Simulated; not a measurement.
# Thermal expansion of MgS

Niningerite (MgS, space group Fm3̄m, No. 225), a = 5.203 Å. Computed with r²SCAN phonons from the program in the quasi-harmonic approximation.

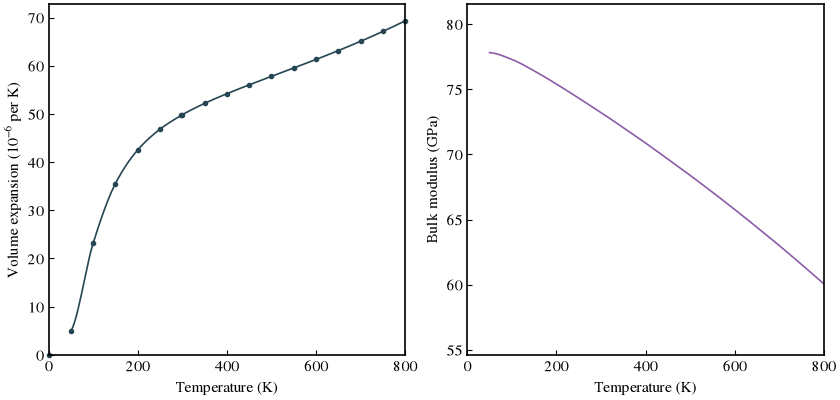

At 300 K the volume grows by 49.8 × 10⁻⁶ per kelvin, which is 16.6 × 10⁻⁶ for a length. The bulk modulus falls from 78 GPa near 0 K to 60 GPa at 800 K. These are quasi-harmonic values: phonons at several volumes, no other anharmonic effects.

Cost of the run (DFPT phonons and thermal expansion, r2SCAN, MgS, 2 atoms, k-mesh 8×8×8, cutoff 580 eV, q-mesh 4×4×4): 17 min of wall time on 8 threads of Arm Neoverse V2, shared host.
